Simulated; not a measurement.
## Run report: Fe, single-point calculation

System: Fe (1 atom in the cell).
Method: DFT PBE, scalar-relativistic, plane waves, PAW, spin-polarised.

The structure derives from an entry of the Crystallography Open Database. Figures and captions count atoms from 1; the log counts them from 0 in places.

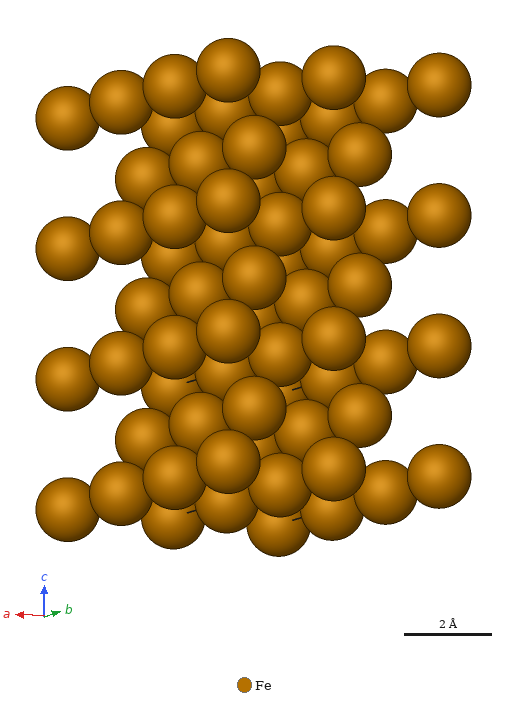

Fig. 1: The input geometry (spheres-only view of the cell 2 times as large as that of the calculation, set on its symmetry axes, repeated 2 × 3 × 3, seen at an oblique angle).

Key numbers

| quantity | value |
| --- | --- |
| outcome | converged |
| space group (tolerance 0.01 Å) | Immm (71) |
| electrons treated | 16 |
| free energy | −4480.4621 eV |
| Fermi energy | 18.083 eV |
| gap on the k-point mesh | none (metallic) |
| net moment of the cell | 2.22 μB |
| integrated absolute moment | 2.34 μB |
| pressure | −3.24 GPa |
| largest force (length of the vector) | under 0.001 eV/Å |
| hardware | 1 thread of Arm Neoverse V1, 24 GiB of memory available, shared host |
| wall time | 7.5 s |
| peak memory | 0.33 GiB |

Input
```yaml
crystal:
  lattice:
    - [-1.5195513979, 1.4157750842, 1.3496583878]
    - [1.5195513979, -1.4157750842, 1.3496583878]
    - [1.5195513979, 1.4157750842, -1.3496583878]
  atoms:
    - { symbol: Fe, position: [0.0, 0.0, 0.0], spin: 2.44 }
basis:
  ecutwfc: 520.0
kpoints:
  mp_grid: { grid: [10, 10, 10] }
hamiltonian:
  xc: pbe
scf:
  occupations: { method: gaussian, width: 0.15 }
output:
  forces: true
  stress: true
  eigenvalues: true
  populations: true
magnetization:
  spin_polarized: true
```

Run as:
```bash
dft run input.yaml --threads 1 --pin off --max-ram 2048MiB --backend cpu --events-out ev --progress --plain --runs-dir out
```

Output
```
Engine: dft, aarch64-unknown-linux-gnu
Pseudopotentials: kind: paw
Pseudopotential: Fe, paw, valence charge 16, recommended cutoff 420 eV (normal), Fe.paw
Functional definition: PBE
  parameter kappa = 0.804
  parameter beta = 0.06672455060314922
  exchange = pbe_x(kappa = kappa, mu = beta*pi^2/3)
  correlation = pbe_c(beta = beta)
Crystal: 1 atoms, lattice volume = 11.614 Å³
Basis set: ecut = 520 eV, 329 PW (Γ), exchange–correlation on 40×40×40 points (8 copies of the dense FFT grid, shifted against one another)
Bands: 14, of which v1, the nominal top of the filled ones, is band 8 counted from 1 (7 counted from 0)
Symmetry: 8 space group operations
Space group: Immm (ITA 71), of the structure as read, at distance tolerance 2.3e-5 Å
Magnetic group: BNS 71.533 (UNI 631), of the structure as read, at distance tolerance 2.3e-5 Å
k-points: 171 of 1000
Non-local potential: Fe, projectors of the file, l = 0: 3, l = 1: 2, l = 2: 3, l = 3: 1
PAW form: soft (Blöchl's): semilocal exchange-correlation on the pseudo side does not see the compensation charge
PAW one-centre angular grid: Fe, 590 points (default); XC on 64 Gauss nodes
Initial density: superposition of atomic densities (chi_scale 0.1, normalization cell)
Starting moments: Σ|m| = 2.44 μB on 1 of 1 site
Initial wavefunctions: pseudopotential atomic-orbital guess
Functional: x = pbe(κ = 0.804, μ = 0.2195149727645171), c = pbe(β = 0.06672455060314922)
SCF iter   1: F=—  HF=-4480.536273 eV  |F-HF|=—  |Δ(HF+E_count)|=         —  Δρ=7.73e-2 (↑7.73e-2 ↓7.50e-2)  dr2=1.59e0  dr2_m=7.30e-2  M=2.094 μB ∫|m|=2.127 μB  β_m=0.30  ethr=3.10e-3  ⟨swp⟩=4.8  Hψ=22734  notcnv=0
Mixer restart at iter 1: flushing history
preconditioner: auto → none  [metal: Δε(μ)=0.006 eV  Ē_g=14.212 eV  σ=0.150 eV  W_gap=0.02  n_scr=0 (ndim 8)  ℏωp=30.8 eV  f_vac=0.000  D(μ)=0.91/eV (n_scr^D=12)]
SCF iter   2: F=—  HF=-4479.874058 eV  |F-HF|=—  |Δ(HF+E_count)|=   6.62e-1  Δρ=4.63e-2 (↑4.63e-2 ↓2.48e-2)  dr2=5.05e-2  dr2_m=1.21e-1  M=2.281 μB ∫|m|=2.345 μB  β_m=0.28  ethr=3.10e-3  ⟨swp⟩=3.7  Hψ=12436  notcnv=0  defer=365
SCF iter   3: F=—  HF=-4480.077526 eV  |F-HF|=—  |Δ(HF+E_count)|=   2.03e-1  Δρ=2.39e-2 (↑2.39e-2 ↓2.15e-2)  dr2=5.22e-3  dr2_m=5.10e-2  M=2.234 μB ∫|m|=2.307 μB  β_m=0.61  ethr=3.16e-4  ⟨swp⟩=2.8  Hψ=9517  notcnv=0  defer=378
SCF iter   4: F=—  HF=-4480.436060 eV  |F-HF|=—  |Δ(HF+E_count)|=   3.59e-1  Δρ=1.66e-2 (↑1.66e-2 ↓3.41e-3)  dr2=2.14e-2  dr2_m=8.67e-3  M=2.236 μB ∫|m|=2.342 μB  β_m=0.81  ethr=3.27e-5  ⟨swp⟩=2.3  Hψ=9506  notcnv=0  defer=377
SCF iter   5: F=—  HF=-4480.463818 eV  |F-HF|=—  |Δ(HF+E_count)|=   2.78e-2  Δρ=7.15e-3 (↑7.15e-3 ↓2.41e-3)  dr2=6.71e-3  dr2_m=6.47e-4  M=2.231 μB ∫|m|=2.347 μB  β_m=0.81  ethr=3.27e-5  ⟨swp⟩=2.3  Hψ=8474  notcnv=0  defer=383
SCF iter   6: F=—  HF=-4480.462095 eV  |F-HF|=—  |Δ(HF+E_count)|=   1.72e-3  Δρ=2.22e-4 (↑1.84e-4 ↓2.22e-4)  dr2=3.42e-6  dr2_m=1.73e-6  M=2.218 μB ∫|m|=2.335 μB  β_m=0.90  ethr=3.27e-5  ⟨swp⟩=2.4  Hψ=7372  notcnv=0  defer=391
SCF iter   7: F=—  HF=-4480.462100 eV  |F-HF|=—  |Δ(HF+E_count)|=   4.91e-6  Δρ=2.13e-4 (↑2.13e-4 ↓1.57e-4)  dr2=1.69e-6  dr2_m=2.52e-6  M=2.219 μB ∫|m|=2.337 μB  β_m=0.78  ethr=2.14e-8  ⟨swp⟩=2.1  Hψ=7796  notcnv=0  defer=390
SCF iter   8: F=—  HF=-4480.462100 eV  |F-HF|=—  |Δ(HF+E_count)|=   3.69e-7  Δρ=9.66e-5 (↑9.66e-5 ↓9.31e-5)  dr2=1.36e-7  dr2_m=8.32e-7  M=2.219 μB ∫|m|=2.337 μB  β_m=0.89  ethr=1.06e-8  ⟨swp⟩=1.6  Hψ=5586  notcnv=0  defer=390
SCF iter   9: F=—  HF=-4480.462101 eV  |F-HF|=—  |Δ(HF+E_count)|=   7.21e-8  Δρ=2.91e-5 (↑2.19e-5 ↓2.91e-5)  dr2=7.96e-9  dr2_m=6.73e-8  M=2.219 μB ∫|m|=2.337 μB  β_m=0.95  ethr=8.52e-10  ⟨swp⟩=2.7  Hψ=7551  notcnv=0  defer=390
SCF iter  10: F=-4480.462101 eV  HF=-4480.462101 eV  |F-HF|=1.70e-9  |Δ(HF+E_count)|=   2.42e-9  Δρ=5.20e-6 (↑5.20e-6 ↓2.18e-6)  dr2=2.33e-9  dr2_m=9.30e-10  M=2.219 μB ∫|m|=2.337 μB  ethr=4.97e-11  ⟨swp⟩=5.5  Hψ=18683  notcnv=0
SCF 1 converged in 10 iterations: F = -4480.462101 eV  dr2 = 2.33e-9
  greatest PAW one-centre occupation: 1.002 electrons in one spin orbital (limit 2), on the Fe atom at site 0 (counted from 0), in its partial waves of l = 1
```

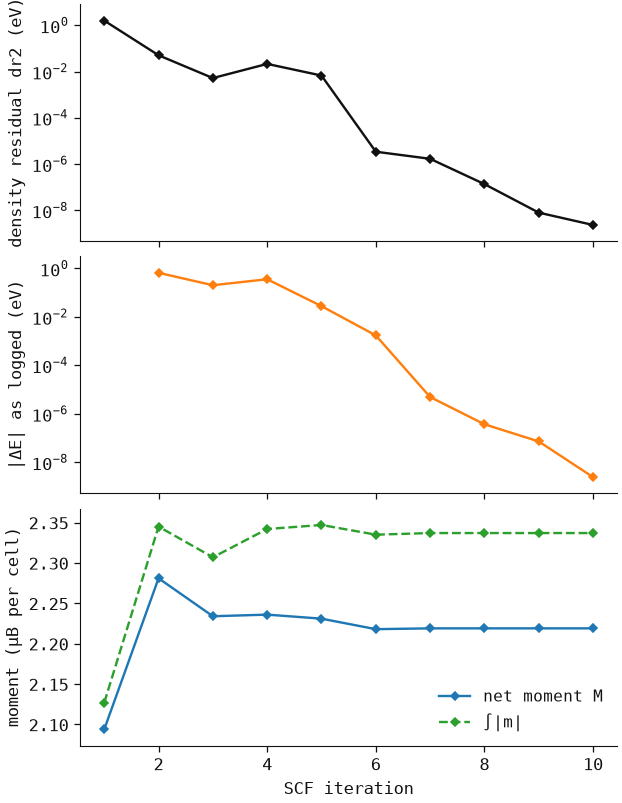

Fig. 2: Convergence of the self-consistent field: density residual dr2, size of the energy change and magnetic moment against the SCF iteration. The residual comes down, with one marked jump up, by a factor of about 4, at step 4. The net moment goes from 2.1 to 2.2 μB per cell.

```
SCF converged after 10 iterations
Magnetization: 2.2187 μB (9.1093 up, 6.8907 down)
Absolute magnetization: 2.3369 μB (∫|ρ↑−ρ↓|, with the PAW one-centre terms)
Spin contamination: 0.0385 ħ² per cell (⟨S²⟩ above its minimum at these occupations)
Per-site moments (μB) at R_I (Å): [(2.2671377827287276, 1.0217212244912701)]
Free energy (F): -4480.462101 eV
Harris-Foulkes:  -4480.462101 eV  (|F-HF|=1.70e-9)
Internal energy: -4480.451820 eV  (E = F + TS)
E sigma→0 (E₀):  -4480.456960 eV
Entropy (-TS):   -0.010280 eV (-10.280 meV/atom)
Fermi energy:    18.083389 eV
--- Per-component energies (eV) ---
  E_band       = -218.734772
  E_kinetic    = 349.827329
  E_local      = -2092.732419  (includes V_loc(G=0)·N_el)
  E_nonlocal   = 219.310719
  E_hartree    = 878.085312
  E_xc         = -117.654393
  E_vxc        = -151.486452  (∫ρ·V_xc dr)
  E_paw        = -1366.815344  (= ΣΔE_a)
  E_vpaw       = -299.821979  (= ΣTr[D̂ρ^β])
  E_aug_tail   = 0.000230  (compensation charges beyond the density's cutoff)
  E_ewald      = -2350.473254
  E_smearing   = -0.010280  (= −TS)
  E_closure    = 0.000000  (closes the sum)
  Σ components = -4480.462101   (vs F -4480.462101, Δ=0.00e0)
--- Forces (eV/Å), atoms counted from 1 ---
  atom   1  Fe     0.00000000     0.00000000    -0.00000000
  max |Σ_I F_I| component: 3.08e-33 eV/Å
--- Stress (GPa, compression-positive) ---
       -9.416756       0.000000       0.000000
        0.000000      -4.626484       0.000000
        0.000000       0.000000       4.325325
  P = ⅓ Tr σ = -3.2393 GPa (-32.393 kbar)
--- Band table (eV; the first three rows and the last of 342) ---
  k-point 0 ↑: bands = ["-70.0144", "-35.8412", "-35.8252", "-35.8095", "9.6308", "15.5344", "15.8319", "16.1101", "16.6438", "17.1421", "40.9416", "42.1380", "43.5277", "46.8874"]
  k-point 1 ↑: bands = ["-70.0079", "-35.8723", "-35.8305", "-35.8198", "10.0149", "15.5425", "15.8419", "16.2110", "16.5621", "17.1091", "39.0912", "41.4374", "43.2965", "45.6942"]
  k-point 2 ↑: bands = ["-69.9909", "-35.9682", "-35.8470", "-35.8292", "11.0816", "15.5047", "15.6655", "16.4733", "16.7067", "17.0499", "34.7946", "40.3519", "42.8130", "44.8727"]
  k-point 170 ↓: bands = ["-67.2069", "-33.5557", "-33.4853", "-33.4328", "15.0186", "15.2491", "20.3569", "20.3824", "20.4108", "25.6950", "28.2617", "30.2014", "33.2341", "35.3749"]
--- Löwdin populations: 1 site ---
  site symbol       q [e]    m [muB]
     0     Fe     15.7779     2.2885
  spilling = 0.013879 (of n_electrons = 16.000000)
```

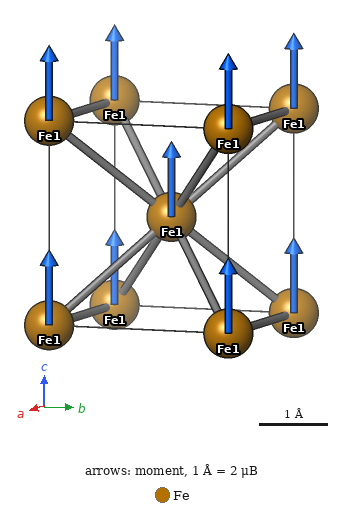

Fig. 3: Magnetic moments of the sites as blue arrows (ball-and-stick view of the cell 2 times as large as that of the calculation, set on its symmetry axes, seen slightly off an axis; atoms are numbered from 1 in the order of the input); small moments hardly show. The run is collinear, so the axis drawn is arbitrary. Site moments: Fe1 (2.27 μB). They are counted near the atoms and needn't add up to the moment of the cell.
